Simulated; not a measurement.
# Run report: TiTe2, molecular dynamics

- system: TiTe2
- method: RKS PBE-d3bj/def2-SVP

The geometry comes from this level: PBE0-D4/def2-TZVP. Figures and captions count atoms from 1; the log counts them from 0 in places.

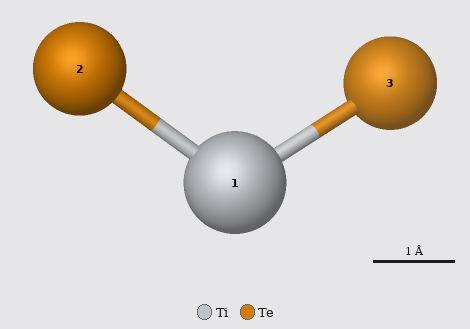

Fig. 1: The starting structure (ball-and-stick view, seen at a tilt; atoms are numbered from 1 in the order of the input). Sticks mark near contacts. Bond lengths as drawn: Te–Ti 2.40 Å.

### Input
```yaml
crystal:
  periodic: [false, false, false]
  atoms:
    - {symbol: Ti, position_ang: [-0.160037, 0.355985, -0.800655]}
    - {symbol: Te, position_ang: [1.063537, 1.474442, 0.938451]}
    - {symbol: Te, position_ang: [-0.903500, -1.830437, -0.137796]}
basis:
  gaussian: {orbitals: def2-SVP}
hamiltonian: {xc: {name: PBE}, dispersion: d3bj}
md: {timestep: 1 fs, n_steps: 15, ensemble: nve, temperature: 1500, initial_velocities: maxwell_boltzmann, seed: 69}
scf: {omitted_lower_state_checks: [starts]}
```

Machine: 4 threads of Arm Neoverse V2, 23 GiB of memory available, shared host.

Launched with:
```bash
dft run in.yaml --threads 4 --pin off --events-out ev --progress --plain --max-ram 3916MiB
```

### The program's output
```
Functional definition: PBE
  name "PBE"
  cite "Perdew, Burke & Ernzerhof, Phys. Rev. Lett. 77, 3865 (1996) doi:10.1103/PhysRevLett.77.3865"
  parent pbe
  parameter kappa = 0.804
  parameter beta = 0.06672455060314922
  exchange = pbe_x(kappa = kappa, mu = beta*pi^2/3)
  correlation = pbe_c(beta = beta)
these checks for a lower state are left out or cut short: starts
1020 factors; their error is unknown
mean field evaluation 1: about -37677.1800 eV, gradient 9.1e1 eV
mean field evaluation 2: about -37612.0062 eV, gradient 1.3e2 eV
mean field evaluation 4: about -37420.1572 eV, gradient 3.4e2 eV
mean field evaluation 8: about -37693.4788 eV, gradient 1.9e-1 eV
mean field -37693.47901761 eV, -1385.2098043394 hartree, gradient 1.5e-5 eV, S^2 0.000000; 0 other end points of the search recorded, 0 dependent functions left out
the calculation of the forces begins
reference -37693.47906635 eV, -1385.2098061305 hartree; 35, 35 occupied and 48, 48 virtual orbitals, 1020 factors
md step     0: t =     0.00 fs  T =  1500.0 K  F+E_penalty+E_count = -37693.59576187 eV  E_kin = 0.193890 eV  conserved = -37693.40187187 eV  (43 SCF iters)
these checks for a lower state are left out or cut short: starts, cluster_reference, orbital_swaps, neighbouring_geometries, increment
1020 factors; their error is unknown
mean field evaluation 16: about -37693.4750 eV, gradient 1.1e-1 eV
mean field -37693.47498251 eV, -1385.2096560524 hartree, gradient 1.9e-5 eV, S^2 0.000000; 0 other end points of the search recorded, 0 dependent functions left out
[... from here on the field's lines of each further geometry are left out, up to the last ...]
md step     1: t =     1.00 fs  T =  1469.6 K  F+E_penalty+E_count = -37693.59183625 eV  E_kin = 0.189966 eV  conserved = -37693.40187043 eV  (34 SCF iters)
md step     2: t =     2.00 fs  T =  1431.7 K  F+E_penalty+E_count = -37693.58692344 eV  E_kin = 0.185056 eV  conserved = -37693.40186743 eV  (35 SCF iters)
md step     3: t =     3.00 fs  T =  1386.5 K  F+E_penalty+E_count = -37693.58108323 eV  E_kin = 0.179221 eV  conserved = -37693.40186256 eV  (36 SCF iters)
md step     4: t =     4.00 fs  T =  1334.9 K  F+E_penalty+E_count = -37693.57440318 eV  E_kin = 0.172547 eV  conserved = -37693.40185596 eV  (35 SCF iters)
md step     5: t =     5.00 fs  T =  1277.7 K  F+E_penalty+E_count = -37693.56699752 eV  E_kin = 0.165150 eV  conserved = -37693.40184762 eV  (36 SCF iters)
md step     6: t =     6.00 fs  T =  1215.9 K  F+E_penalty+E_count = -37693.55900615 eV  E_kin = 0.157168 eV  conserved = -37693.40183787 eV  (35 SCF iters)
md step     7: t =     7.00 fs  T =  1150.9 K  F+E_penalty+E_count = -37693.55059146 eV  E_kin = 0.148765 eV  conserved = -37693.40182679 eV  (35 SCF iters)
md step     8: t =     8.00 fs  T =  1084.0 K  F+E_penalty+E_count = -37693.54193521 eV  E_kin = 0.140120 eV  conserved = -37693.40181474 eV  (35 SCF iters)
md step     9: t =     9.00 fs  T =  1016.8 K  F+E_penalty+E_count = -37693.53323365 eV  E_kin = 0.131432 eV  conserved = -37693.40180206 eV  (35 SCF iters)
md step    10: t =    10.00 fs  T =   950.8 K  F+E_penalty+E_count = -37693.52469206 eV  E_kin = 0.122903 eV  conserved = -37693.40178914 eV  (35 SCF iters)
md step    11: t =    11.00 fs  T =   887.7 K  F+E_penalty+E_count = -37693.51651877 eV  E_kin = 0.114742 eV  conserved = -37693.40177660 eV  (35 SCF iters)
md step    12: t =    12.00 fs  T =   829.0 K  F+E_penalty+E_count = -37693.50891767 eV  E_kin = 0.107153 eV  conserved = -37693.40176451 eV  (36 SCF iters)
md step    13: t =    13.00 fs  T =   776.2 K  F+E_penalty+E_count = -37693.50208243 eV  E_kin = 0.100329 eV  conserved = -37693.40175347 eV  (36 SCF iters)
md step    14: t =    14.00 fs  T =   730.7 K  F+E_penalty+E_count = -37693.49618903 eV  E_kin = 0.094445 eV  conserved = -37693.40174393 eV  (35 SCF iters)
the calculation of the forces begins
reference -37693.37332547 eV, -1385.2059202248 hartree; 35, 35 occupied and 48, 48 virtual orbitals, 1020 factors
these checks for a lower state are left out or cut short: starts
1020 factors; their error is unknown
mean field -37693.37327833 eV, -1385.2059184925 hartree, gradient 9.6e-6 eV, S^2 0.000000; 0 other end points of the search recorded, 0 dependent functions left out
the calculation of the forces begins
reference -37693.37332547 eV, -1385.2059202248 hartree; 35, 35 occupied and 48, 48 virtual orbitals, 1020 factors
md step    15: t =    15.00 fs  T =   693.6 K  F+E_penalty+E_count = -37693.49138950 eV  E_kin = 0.089653 eV  conserved = -37693.40173625 eV  (15 SCF iters)
```

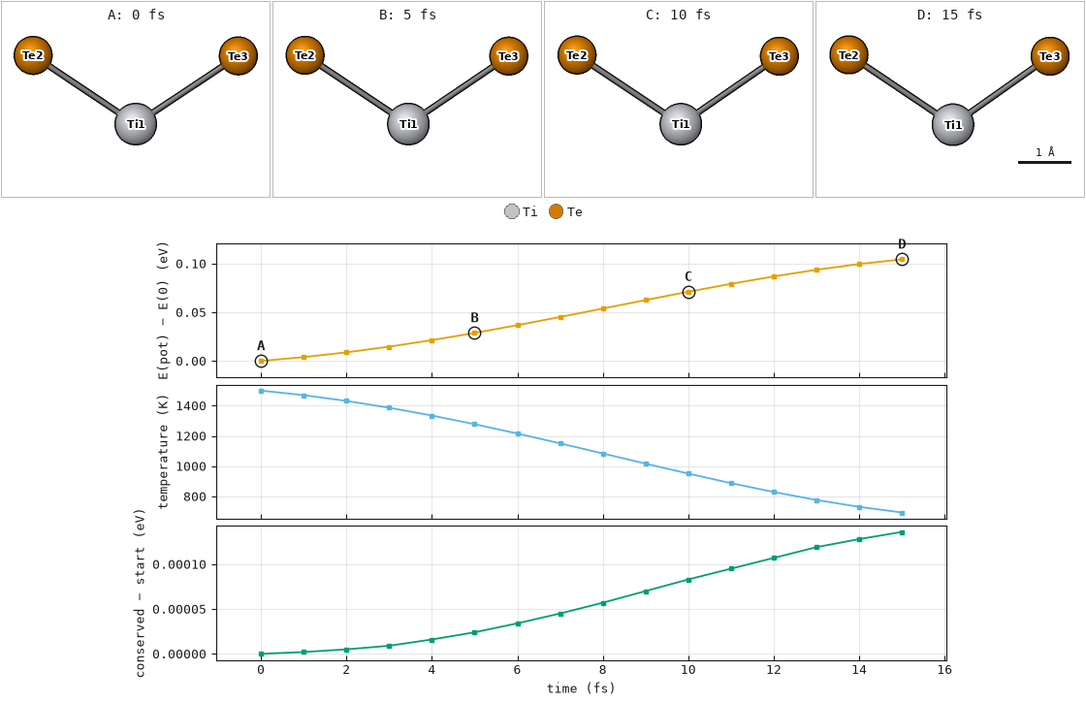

Fig. 2: Frames of the molecular dynamics (ball-and-stick, seen at a tilt) above the curves, on which the letters mark them. The trajectory kept here has 16 frames over 15 fs. The temperature starts at 1500 K, ranges from 694 to 1500 K and averages 871 K over the second half. The potential energy ends 0.104 eV above its first value. The conserved quantity stays within 0.00014 eV. After an unweighted best fit of the last frame on the first, the root-mean-square displacement is 0.05 Å.

```
Total energy: -37693.49143664 eV, -1385.2102607303 hartree
Atom 0 at    -0.190212     0.314079    -0.827199 Å, force     0.647304     1.992711    -0.678781 eV/Å
Atom 1 at     1.051155     1.447050     0.939195 Å, force     0.038912     0.057980     0.029731 eV/Å
Atom 2 at    -0.879798    -1.787325    -0.128582 Å, force    -0.686215    -2.050691     0.649050 eV/Å
Dipole moment:    -0.230926     0.315852    -0.929557 e Å
Checks for a lower state left out: starts
```

### Trajectory as extended XYZ (Å, eV, eV/Å), 16 frames, from step=0 to step=15
```
3
Properties=species:S:1:pos:R:3:forces:R:3 step=0 time_fs=0.0 energy=-37693.59576 temperature=1500.0
Ti   -0.1600    0.3560   -0.8007   -0.1231   0.2739  -0.6160
Te    1.0635    1.4744    0.9385    0.3019   0.2669   0.4395
Te   -0.9035   -1.8304   -0.1378   -0.1788  -0.5408   0.1765
3
Properties=species:S:1:pos:R:3:forces:R:3 step=1 time_fs=1.0 energy=-37693.59184 temperature=1469.6
Ti   -0.1623    0.3518   -0.8015   -0.0630   0.4146  -0.6285
Te    1.0626    1.4725    0.9383    0.2845   0.2519   0.4137
Te   -0.9017   -1.8269   -0.1374   -0.2215  -0.6665   0.2148
3
Properties=species:S:1:pos:R:3:forces:R:3 step=2 time_fs=2.0 energy=-37693.58692 temperature=1431.7
Ti   -0.1646    0.3477   -0.8024   -0.0020   0.5567  -0.6403
Te    1.0617    1.4706    0.9383    0.2663   0.2363   0.3867
Te   -0.8999   -1.8235   -0.1369   -0.2643  -0.7930   0.2536
3
Properties=species:S:1:pos:R:3:forces:R:3 step=3 time_fs=3.0 energy=-37693.58108 temperature=1386.5
Ti   -0.1669    0.3436   -0.8035    0.0595   0.6992  -0.6514
Te    1.0608    1.4687    0.9382    0.2476   0.2203   0.3588
Te   -0.8982   -1.8201   -0.1365   -0.3071  -0.9196   0.2926
3
Properties=species:S:1:pos:R:3:forces:R:3 step=4 time_fs=4.0 energy=-37693.57440 temperature=1334.9
Ti   -0.1692    0.3398   -0.8047    0.1209   0.8410  -0.6618
Te    1.0599    1.4669    0.9382    0.2285   0.2041   0.3302
Te   -0.8965   -1.8168   -0.1360   -0.3494  -1.0452   0.3316
3
Properties=species:S:1:pos:R:3:forces:R:3 step=5 time_fs=5.0 energy=-37693.56700 temperature=1277.7
Ti   -0.1715    0.3361   -0.8061    0.1818   0.9809  -0.6714
Te    1.0591    1.4650    0.9382    0.2092   0.1879   0.3011
Te   -0.8948   -1.8135   -0.1355   -0.3910  -1.1688   0.3703
3
Properties=species:S:1:pos:R:3:forces:R:3 step=6 time_fs=6.0 energy=-37693.55901 temperature=1215.9
Ti   -0.1737    0.3326   -0.8076    0.2416   1.1176  -0.6801
Te    1.0582    1.4632    0.9383    0.1899   0.1718   0.2719
Te   -0.8931   -1.8104   -0.1350   -0.4314  -1.2894   0.4082
3
Properties=species:S:1:pos:R:3:forces:R:3 step=7 time_fs=7.0 energy=-37693.55059 temperature=1150.9
Ti   -0.1759    0.3293   -0.8092    0.2997   1.2498  -0.6876
Te    1.0574    1.4613    0.9383    0.1707   0.1560   0.2427
Te   -0.8914   -1.8073   -0.1344   -0.4704  -1.4058   0.4449
3
Properties=species:S:1:pos:R:3:forces:R:3 step=8 time_fs=8.0 energy=-37693.54194 temperature=1084.0
Ti   -0.1780    0.3263   -0.8109    0.3557   1.3761  -0.6938
Te    1.0566    1.4595    0.9384    0.1518   0.1407   0.2137
Te   -0.8898   -1.8044   -0.1339   -0.5075  -1.5168   0.4802
3
Properties=species:S:1:pos:R:3:forces:R:3 step=9 time_fs=9.0 energy=-37693.53323 temperature=1016.8
Ti   -0.1800    0.3235   -0.8128    0.4090   1.4953  -0.6985
Te    1.0558    1.4577    0.9385    0.1334   0.1260   0.1851
Te   -0.8883   -1.8015   -0.1332   -0.5424  -1.6213   0.5135
3
Properties=species:S:1:pos:R:3:forces:R:3 step=10 time_fs=10.0 energy=-37693.52469 temperature=950.8
Ti   -0.1820    0.3211   -0.8149    0.4591   1.6061  -0.7014
Te    1.0550    1.4559    0.9386    0.1156   0.1121   0.1570
Te   -0.8867   -1.7988   -0.1326   -0.5747  -1.7182   0.5444
3
Properties=species:S:1:pos:R:3:forces:R:3 step=11 time_fs=11.0 energy=-37693.51652 temperature=887.7
Ti   -0.1838    0.3190   -0.8171    0.5056   1.7072  -0.7022
Te    1.0542    1.4541    0.9387    0.0985   0.0990   0.1297
Te   -0.8853   -1.7962   -0.1319   -0.6041  -1.8062   0.5725
3
Properties=species:S:1:pos:R:3:forces:R:3 step=12 time_fs=12.0 energy=-37693.50892 temperature=829.0
Ti   -0.1856    0.3172   -0.8194    0.5480   1.7974  -0.7006
Te    1.0534    1.4524    0.9388    0.0821   0.0870   0.1032
Te   -0.8838   -1.7938   -0.1311   -0.6302  -1.8844   0.5974
3
Properties=species:S:1:pos:R:3:forces:R:3 step=13 time_fs=13.0 energy=-37693.50208 temperature=776.2
Ti   -0.1873    0.3158   -0.8219    0.5860   1.8756  -0.6963
Te    1.0527    1.4506    0.9389    0.0667   0.0761   0.0776
Te   -0.8824   -1.7915   -0.1303   -0.6527  -1.9517   0.6187
3
Properties=species:S:1:pos:R:3:forces:R:3 step=14 time_fs=14.0 energy=-37693.49619 temperature=730.7
Ti   -0.1888    0.3147   -0.8245    0.6192   1.9410  -0.6891
Te    1.0519    1.4488    0.9391    0.0523   0.0664   0.0531
Te   -0.8811   -1.7893   -0.1295   -0.6715  -2.0074   0.6360
3
Properties=species:S:1:pos:R:3:forces:R:3 step=15 time_fs=15.0 energy=-37693.49139 temperature=693.6
Ti   -0.1902    0.3141   -0.8272    0.6473   1.9927  -0.6788
Te    1.0512    1.4470    0.9392    0.0389   0.0580   0.0297
Te   -0.8798   -1.7873   -0.1286   -0.6862  -2.0507   0.6491
```

### Key numbers

| quantity | value |
| --- | --- |
| outcome | finished |
| mean temperature over the second half | 871 K |
| trajectory | 15 steps, 15 fs |
| ensemble | nve |
| temperature in the input | 1500 K |
| time step | 1 fs |
| potential energy (last step) | −37693.4914 eV |
| mean-field energy (last step) | −37693.3733 eV |
| dispersion energy (last step) | −0.1181 eV |
| SCF solution under orbital rotations (last step) | stable |
| largest force (length of the vector) (last step) | 2.258 eV/Å |
| dipole moment (last step) | 4.84 D |
| wall time | 17 s (CPU time 62 s) |
| peak memory | 0.37 GiB |

### Remarks

So short a trajectory is not equilibrated.
